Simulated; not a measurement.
## RbZnCl3 (model structure): convergence and level of theory in optics

Settings are changed, step by step, from a base run on RbZnCl3 (model structure). The cell was made here by substitution or stacking, whether or not such a phase is known. It was built so: All F replaced by Cl and K replaced by Rb in the Pm-3m structure of KZnF3.

Main program and level: unnamed code; DFT, PBE, plane-wave PAW, default files, scalar-relativistic, independent-particle optical response without local fields.

### Step 1. The starting structure

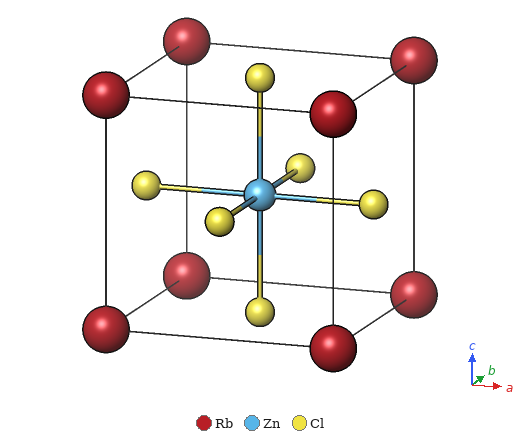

The cell as given, slightly off an axis (rubidium red, zinc blue, chlorine yellow). Some periodic images of atoms are drawn too.

Coordinates:

```cif
data_structure
_symmetry_space_group_name_H-M 'P 1'
_symmetry_Int_Tables_number 1
_cell_length_a 5.1670
_cell_length_b 5.1670
_cell_length_c 5.1670
_cell_angle_alpha 90.000
_cell_angle_beta 90.000
_cell_angle_gamma 90.000
_cell_volume 137.95
loop_
_atom_site_label
_atom_site_type_symbol
_atom_site_fract_x
_atom_site_fract_y
_atom_site_fract_z
_atom_site_occupancy
Rb1 Rb 0.00000 0.00000 0.00000 1
Zn2 Zn 0.50000 0.50000 0.50000 1
Cl3 Cl 0.50000 0.00000 0.50000 1
Cl4 Cl 0.00000 0.50000 0.50000 1
Cl5 Cl 0.50000 0.50000 0.00000 1
```

### Step 2. Relaxation

The structure was built or cut out here, so it is relaxed before any spectrum is computed.

This step: DFT, PBE, plane-wave PAW, default files, scalar-relativistic, relaxation.

The input, input.yaml:

```yaml
crystal:
  lattice:
    - [5.16701613, 0.0, 0.0]
    - [0.0, 5.16701613, 0.0]
    - [0.0, 0.0, 5.16701613]
  atoms:
    - { symbol: Rb, position: [0.0, 0.0, 0.0] }
    - { symbol: Zn, position: [0.5, 0.5, 0.5] }
    - { symbol: Cl, position: [0.5, 0.0, 0.5] }
    - { symbol: Cl, position: [0.0, 0.5, 0.5] }
    - { symbol: Cl, position: [0.5, 0.5, 0.0] }
kpoints:
  mp_grid: { grid: [5, 5, 5] }
scf:
  occupations: { method: fermi_dirac, width: 0.05 }
hamiltonian:
  xc: pbe
  pseudopotentials: { kind: paw }
output:
  forces: true
  stress: true
relax:
  f_tol: 0.02
  max_steps: 50
  cell: {}
```

On the command line:

```
$ dft run input.yaml --threads 2 --pin off --max-ram 5120MiB --backend cpu --events-out ev --progress --plain --runs-dir out
```

Numbers of over 12 decimals in the logs are rounded to 6 here.

The log of the run:

```text
Engine: dft, x86_64-unknown-linux-gnu
Pseudopotentials: kind: paw
Pseudopotential: Rb, paw, valence charge 9, recommended cutoff 420 eV (normal), Rb.paw
Pseudopotential: Zn, paw, valence charge 12, recommended cutoff 420 eV (normal), Zn.paw
Pseudopotential: Cl, paw, valence charge 7, recommended cutoff 420 eV (normal), Cl.paw
Functional definition: PBE
  parameter kappa = 0.804
[...]
F+E_penalty+E_count = -9831.99256550 eV   max|allowed force component| = 6.666e-30 eV/Å   (the final SCF, on the basis selected at the relaxed cell)
  cell:  # Å, volume = 125.6589 Å³
    - [5.008770, 0, 0]
    - [0, 5.008770, 0]
    - [0, 0, 5.008770]
  atoms:
    - { symbol: Rb, position: [0, 0, 0] }
    - { symbol: Zn, position: [0.5, 0.5, 0.5] }
    - { symbol: Cl, position: [0.5, 0, 0.5] }
    - { symbol: Cl, position: [0, 0.5, 0.5] }
    - { symbol: Cl, position: [0.5, 0.5, 0] }
[key lines of the parts left out:]
SCF converged after 6 iterations
Free energy (F): -9831.992565 eV
Fermi energy:    3.654170 eV
P = ⅓ Tr σ = -0.0180 GPa (-0.180 kbar)
```

Elapsed: 2.3 s, on 2 threads of AMD EPYC 9R45, shared host; peak memory 0.47 GiB.

Relaxation path:

| step | energy less that of the first step (eV) | largest force component (eV/Å) | pressure (GPa) | volume (Å³) |
| --- | --- | --- | --- | --- |
| 1 | 0.0000 | 0.0000 | -2.63 | 137.95 |
| 2 | -0.0963 | 0.0000 | -1.11 | 129.98 |
| 3 | -0.1120 | 0.0000 | 0.25 | 124.74 |
| 4 | -0.1125 | 0.0000 | -0.02 | 125.66 |
| 5* | -0.1110 | 0.0000 | -0.02 | 125.66 |

Relaxation steps marked * repeat the geometry before them on a plane-wave basis chosen anew for their cell, so energy and pressure can jump there.

The run keeps the 48 symmetry operations that it works with, so distortions that break them were not tested.

| conventional cell, symmetrised | before | after | change |
| --- | --- | --- | --- |
| a (Å) | 5.167 | 5.009 | -3.1 % |
| b (Å) | 5.167 | 5.009 | -3.1 % |
| c (Å) | 5.167 | 5.009 | -3.1 % |
| volume (Å³/atom) | 27.59 | 25.13 | -8.9 % |

The relaxation ends with a pressure of -0.02 GPa.

### Step 3. Spectrum

With the density converged, the vertical transitions are summed over the zone.

This step: DFT, PBE, plane-wave PAW, default files, scalar-relativistic, independent-particle optical response without local fields.

The input, input.yaml:

```yaml
crystal:
  lattice:
    - [5.0087695717, 0.0, 0.0]
    - [0.0, 5.0087695717, 0.0]
    - [0.0, 0.0, 5.0087695717]
  atoms:
    - { symbol: Rb, position: [0.0, 0.0, 0.0] }
    - { symbol: Zn, position: [0.5, 0.5, 0.5] }
    - { symbol: Cl, position: [0.5, 0.0, 0.5] }
    - { symbol: Cl, position: [0.0, 0.5, 0.5] }
    - { symbol: Cl, position: [0.5, 0.5, 0.0] }
kpoints:
  mp_grid: { grid: [5, 5, 5] }
scf:
  occupations: { method: fixed }
hamiltonian:
  xc: pbe
  pseudopotentials: { kind: paw }
output:
  optics:
    e_range: [0, 20]
    de: 0.05
    sigma: 0.2
    nscf_kmesh: { grid: [6, 6, 6] }
    bands: auto
```

The log of the run:

```text
[...]
Crystal: 5 atoms, lattice volume = 125.659 Å³
Basis set: ecut = 420 eV, 2517 PW (Γ)
Bands: 26, of which v1, the nominal top of the filled ones, is band 21 counted from 1 (20 counted from 0)
[...]
k-points: 10 of 125
[...]
SCF 1 converged in 9 iterations: F = -9831.992650 eV  dr2 = 2.12e-12
[...]
SCF converged after 9 iterations
Free energy (F): -9831.992650 eV
[...]
Fermi energy:    2.821456 eV
[...]
(head of the table of spectra)
# eps_inf(xx yy zz) = 3.886977 3.886977 3.886977
# eps_inf_bands = all
# eps_inf_summed_bands(xx yy zz) = 3.865984 3.865984 3.865984
# eps_inf_completed(xx yy zz) = 3.886977 3.886977 3.886977
# k_sum = mesh_cells
# eps2_relative_error = 0.0003
# eps_inf_relative_error = 0.0038
# f_sum_n_eff(xx yy zz) = 29.653000 29.653000 29.653000 of n_electrons = 42.000000
# f_sum_n_eff_momentum_only(xx yy zz) = 36.270189 36.270189 36.270189
# n_bands = 101
# n_bands_set_by = photon_energy
# valid_up_to_ev = 37.738562
# evaluated_top_ev = 65.150000
# all_electron_strengths = true
# band_completion = completed
# lanczos_steps = 6
# wanted_up_to_ev = 27.908000
# change_inside_cells = 0.0001 (estimated)
```

It took 19 s on 2 threads; peak memory 0.98 GiB; 36 s of CPU time.

This step gave:

- electronic dielectric constant ε∞, mean over x, y and z (by symmetry where fewer were run): 3.887
- absorption onset, first axis (α over 10⁴ cm⁻¹, or the direct gap if that lies higher): 1.834 eV
- main peak of Im epsilon, first axis: 9.325 eV
- photocurrent from vertical transitions in a film 500 nm thick on a perfect mirror (two passes), AM1.5G, no front reflection, all carriers collected: 17.85 mA/cm²
- least direct gap on the mesh: 1.806 eV
- bands summed: 101
- spectra valid up to: 37.74 eV
- program's estimate of the k-sum error in Im epsilon: 0.03 %
- electrons in the f-sum: 29.65

The Im ε, any direction has structure finer than the step of the table below, so its rows give means over 1 eV, whole bins alone (the curve runs from 0 to 20 eV). Peaks (eV: height): 5.5: 2.81, 9.3: 4.88, 11.9: 3.65, 17.4: 2.12.

The Im ε, any direction by photon energy; means over each step:

| photon energy (eV) | Im ε, any direction |
| --- | --- |
| 1 | 2.0e-4 |
| 2 | 0.389 |
| 3 | 0.732 |
| 4 | 0.885 |
| 5 | 2.19 |
| 6 | 2.47 |
| 7 | 2.44 |
| 8 | 3.49 |
| 9 | 4.37 |
| 10 | 3.41 |
| 11 | 2.61 |
| 12 | 3.19 |
| 13 | 1.93 |
| 14 | 1.36 |
| 15 | 1.35 |
| 16 | 1.70 |
| 17 | 2.01 |
| 18 | 1.70 |
| 19 | 1.12 |

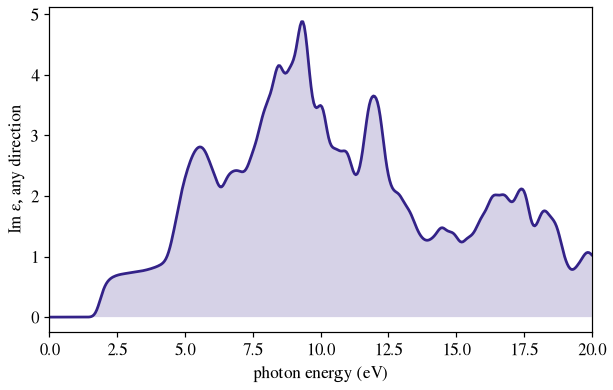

Im ε, any direction against photon energy.

### Step 4. Sum at the mesh points, shifted, 5×5×5

How good is the plain sum over mesh points?

input.yaml: that of step 3 with these lines changed.

```diff
@@ -23,3 +23,4 @@
     sigma: 0.2
-    nscf_kmesh: { grid: [6, 6, 6] }
+    nscf_kmesh: { grid: [5, 5, 5], shift: [0.5, 0.5, 0.5] }
+    kdotp_interpolation: "off"
     bands: auto
```

The log of the run:

```text
[...]
Crystal: 5 atoms, lattice volume = 125.659 Å³
Basis set: ecut = 420 eV, 2517 PW (Γ)
Bands: 26, of which v1, the nominal top of the filled ones, is band 21 counted from 1 (20 counted from 0)
[...]
k-points: 10 of 125
[...]
SCF 1 converged in 9 iterations: F = -9831.992650 eV  dr2 = 2.12e-12
[...]
SCF converged after 9 iterations
Free energy (F): -9831.992650 eV
[...]
Fermi energy:    2.821456 eV
[...]
(head of the table of spectra)
# eps_inf(xx yy zz) = 3.884618 3.884618 3.884618
# eps_inf_bands = all
# eps_inf_summed_bands(xx yy zz) = 3.863088 3.863088 3.863088
# eps_inf_completed(xx yy zz) = 3.884618 3.884618 3.884618
# k_sum = mesh_points (output.optics.kdotp_interpolation: off)
# eps_inf_relative_error = 0.0033
# f_sum_n_eff(xx yy zz) = 29.560227 29.560227 29.560227 of n_electrons = 42.000000
# f_sum_n_eff_momentum_only(xx yy zz) = 36.213803 36.213803 36.213803
# n_bands = 99
# n_bands_set_by = photon_energy
# valid_up_to_ev = 37.350153
# evaluated_top_ev = 64.100000
# all_electron_strengths = true
# band_completion = completed
# lanczos_steps = 7
# wanted_up_to_ev = 27.908000
```

Run time: 3.8 s. Hardware: 2 threads; peak memory 0.46 GiB.

Read-outs, printed or worked out from the files:

| Quantity | Value |
| --- | --- |
| electronic dielectric constant ε∞, mean over x, y and z (by symmetry where fewer were run) | 3.885 |
| least direct gap on the mesh | 2.447 eV |
| bands summed | 99 |
| spectra valid up to | 37.35 eV |
| electrons in the f-sum | 29.56 |

The sum runs over mesh points 0.25 Å⁻¹ apart with no interpolation, so peaks are partly noise of the mesh and static values carry its error.

The Im ε has structure finer than the step of the table below, so its rows give means over 2 eV, whole bins alone (the curve runs from 0 to 20 eV). Peaks (eV: height): base run 5.5: 2.81, 9.3: 4.88, 11.9: 3.65, 17.4: 2.12; sum at the mesh points, shifted, 5×5×5 4.8: 2.79, 5.5: 3.59, 6.6: 3.29, 7.4: 3.74, 8.9: 5.42, 10.1: 3.70, 12.1: 3.97.

The runs together. Im ε against photon energy; means over each step:

| photon energy (eV) | base run | sum at the mesh points, shifted, 5×5×5 |
| --- | --- | --- |
| 2 | 0.373 | 0.421 |
| 4 | 1.08 | 1.15 |
| 6 | 2.48 | 2.37 |
| 8 | 3.39 | 3.39 |
| 10 | 3.55 | 3.59 |
| 12 | 2.74 | 2.72 |
| 14 | 1.47 | 1.48 |
| 16 | 1.67 | 1.65 |
| 18 | 1.70 | 1.70 |

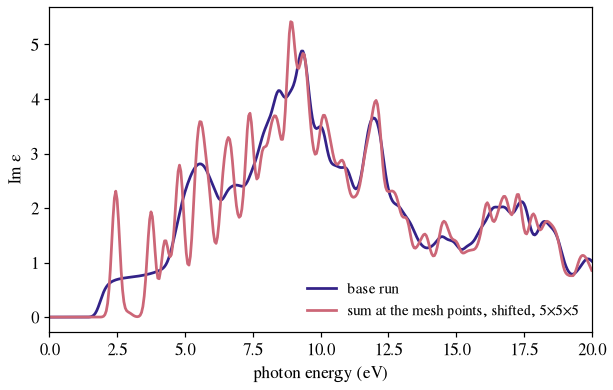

Im ε, plotted against photon energy.

ε∞ hardly moves (3.887 to 3.885) and the least direct gap goes from 1.81 to 2.45 eV, in 21 % of the base run's time.

### Step 5. Spin-orbit coupling

Spin-orbit coupling splits p, d and f bands, most on heavy atoms, and doubles the states to solve for.

This step: DFT, PBE, plane-wave PAW, default files, with spin-orbit coupling, independent-particle optical response without local fields.

input.yaml, the sections that differ from step 4:

```yaml
hamiltonian:
  xc: pbe
  pseudopotentials: { kind: paw_fr }
magnetization:
  noncollinear: true
  spin_orbit: true
output:
  optics:
    e_range: [0, 15]
    de: 0.05
    sigma: 0.2
    nscf_kmesh: { grid: [6, 6, 6] }
    bands: { spectra_wanted_up_to: 15 }
# crystal, kpoints, scf: as in step 4
```

The log of the run:

```text
[...]
Crystal: 5 atoms, lattice volume = 125.659 Å³
Basis set: ecut = 420 eV, 2517 PW (Γ)
Bands: 52, of which v1, the nominal top of the filled ones, is band 42 counted from 1 (41 counted from 0)
[...]
k-points: 10 of 125
[...]
SCF 1 converged in 12 iterations: F = -9832.600480 eV  dr2 = 1.56e-12
[...]
SCF converged after 12 iterations
Magnetization: |M| = 0.0000 μB,  M = (+0.0000, +0.0000, +0.0000) μB
[...]
Free energy (F): -9832.600480 eV
[...]
Fermi energy:    2.844991 eV
[...]
(head of the table of spectra)
# eps_inf(xx yy zz) = 3.888818 3.888818 3.888818
# eps_inf_bands = all
# eps_inf_summed_bands(xx yy zz) = 3.848349 3.848349 3.848349
# eps_inf_completed(xx yy zz) = 3.888818 3.888818 3.888818
# k_sum = mesh_cells
# eps2_relative_error = 0.0003
# eps_inf_relative_error = 0.0040
# f_sum_n_eff(xx yy zz) = 27.395923 27.395923 27.395923 of n_electrons = 42.000000
# f_sum_n_eff_momentum_only(xx yy zz) = 33.759101 33.759101 33.759101
# n_bands = 122
# n_bands_set_by = photon_energy
# valid_up_to_ev = 21.552979
# evaluated_top_ev = 50.450000
# all_electron_strengths = true
# band_completion = completed
# lanczos_steps = 7
# wanted_up_to_ev = 15.000000
# change_inside_cells = 0.0001 (estimated)
```

It took 2.4 min on 2 threads; peak memory 2 GiB; 4.2 min of CPU time.

This step gave:

```
electronic dielectric constant ε∞, mean over x, y and z (by symmetry where fewer were run)                                                          : 3.889
absorption onset, first axis (α over 10⁴ cm⁻¹, or the direct gap if that lies higher)                                                               : 1.826 eV
main peak of Im epsilon, first axis                                                                                                                 : 9.324 eV
photocurrent from vertical transitions in a film 500 nm thick on a perfect mirror (two passes), AM1.5G, no front reflection, all carriers collected : 18.57 mA/cm²
least direct gap on the mesh                                                                                                                        : 1.758 eV
bands summed                                                                                                                                        : 122
spectra valid up to                                                                                                                                 : 21.55 eV
electrons in the f-sum                                                                                                                              : 27.40
```

The runs together. Table of Im ε by photon energy; read off at these points:

| photon energy (eV) | base run | spin-orbit coupling |
| --- | --- | --- |
| 0.0 | 0 | 0 |
| 2.0 | 0.456 | 0.453 |
| 4.0 | 0.842 | 0.844 |
| 5.6 | 2.81 | 2.81 |
| 6.0 | 2.46 | 2.46 |
| 8.0 | 3.51 | 3.50 |
| 9.3 | 4.88 | 4.87 |
| 10.0 | 3.50 | 3.50 |
| 12.0 | 3.65 | 3.65 |
| 14.0 | 1.27 | 1.30 |
| 16.0 | 1.70 | - |
| 17.4 | 2.12 | - |
| 18.0 | 1.57 | - |
| 20.0 | 1.03 | - |

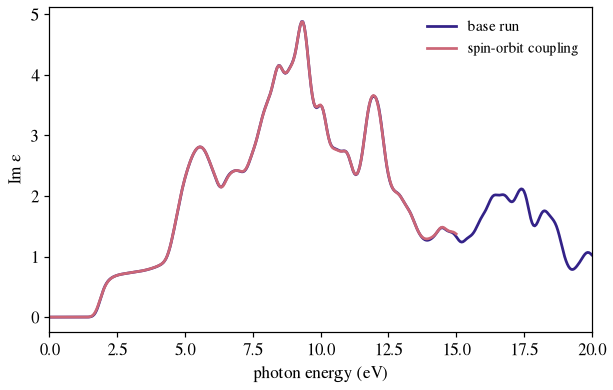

Im ε, plotted against photon energy.

ε∞ stays at 3.89, the least direct gap goes from 1.81 to 1.76 eV, the onset stays at 1.83 eV and the main peak stays at 9.32 eV, at 7.7 times the base run's time.

### Step 6. Static response, r2SCAN

A static field by perturbation theory: the induced potential is included, and the Born charges come with it.

This step: DFT, r2SCAN, plane-wave PAW, default files, scalar-relativistic, static field response by perturbation theory with local fields.

input.yaml, the sections that differ from step 5:

```yaml
hamiltonian:
  xc: r2scan
  pseudopotentials: { kind: paw }
dielectric: {}
# crystal, kpoints, scf: as in step 5
# magnetization: removed
# output: removed
```

The log of the run:

```text
[...]
Crystal: 5 atoms, lattice volume = 125.659 Å³
Basis set: ecut = 500 eV, 3191 PW (Γ), exchange–correlation on 160×160×160 points (64 copies of the dense FFT grid, shifted against one another)
Bands: 26, of which v1, the nominal top of the filled ones, is band 21 counted from 1 (20 counted from 0)
[...]
k-points: 18 of 125 (irreducible under 8 space group operations, time reversal used)
[...]
SCF 1 converged in 9 iterations: F = -9862.773536 eV  dr2 = 3.18e-11
[...]
DFPT response loops at Γ: preconditioner auto → Resta (q_TF=auto, 2.273 Å⁻¹)  ε∞=5.3 (no band partly filled); β = 1.00, the filter's whole step (`scf.mixing.beta` (0.50) is not read by the response loops at its default; to damp them type it under 1.00, their step now; it binds the ground state too); Broyden in place of MSR1
[...]
Bands: 22, of which v1, the nominal top of the filled ones, is band 21 counted from 1 (20 counted from 0)
k-points: 10 of 216
[...]
SCF 1 converged in 4 iterations: F = -9862.748536 eV  dr2 = 7.79e-9
DFPT response loops at Γ: preconditioner auto → none (the input reference at scf.mixing.eps_inf says where Resta's filter doesn't serve); β = 0.50; Broyden in place of MSR1
SCF converged after 9 iterations
Free energy (F): -9862.773536 eV
[...]
Fermi energy:    2.427765 eV
[...]
ε∞ (high-frequency dielectric tensor):
[...]
solved inside a basis spanned on kpoints, on 6×6×6 k-points, its susceptibility summed on 10×10×10: ε∞ is read to err by 1.0e-2, Z* by 1.3e-2 e (field_mesh: kpoints solves on kpoints); Z* is corrected for what the basis lacks
```

Run time: 34 s. Hardware: 2 threads; peak memory 1.4 GiB.

Read-outs, printed or worked out from the files:

| Item | Value |
| --- | --- |
| electronic dielectric constant ε∞, mean over x, y and z (by symmetry where fewer were run) | 3.294 |

ε∞ with local fields:

```
3.29 0.00 0.00
0.00 3.29 0.00
0.00 0.00 3.29
```

Diagonal elements. Born, by row:

| atom | Z*xx (e) | Z*yy (e) | Z*zz (e) |
| --- | --- | --- | --- |
| Rb1 | 1.257 | 1.257 | 1.257 |
| Zn2 | 2.846 | 2.846 | 2.846 |
| Cl3 | -0.842 | -2.419 | -0.842 |
| Cl4 | -2.419 | -0.842 | -0.842 |
| Cl5 | -0.842 | -0.842 | -2.419 |

The ε∞ with local fields is isotropic, 3.29.

(Continued in part 2 of 2.)

[Logs are printed without paths, hosts, clocks, repeated set-up lines and the standing remarks that a program may print on its own settings, such as how far it seeks lower states.]

[Hosts, paths, dates, database ids (printed as entryN), source tags and the programs' standing remarks are cut or masked in the printed files.]
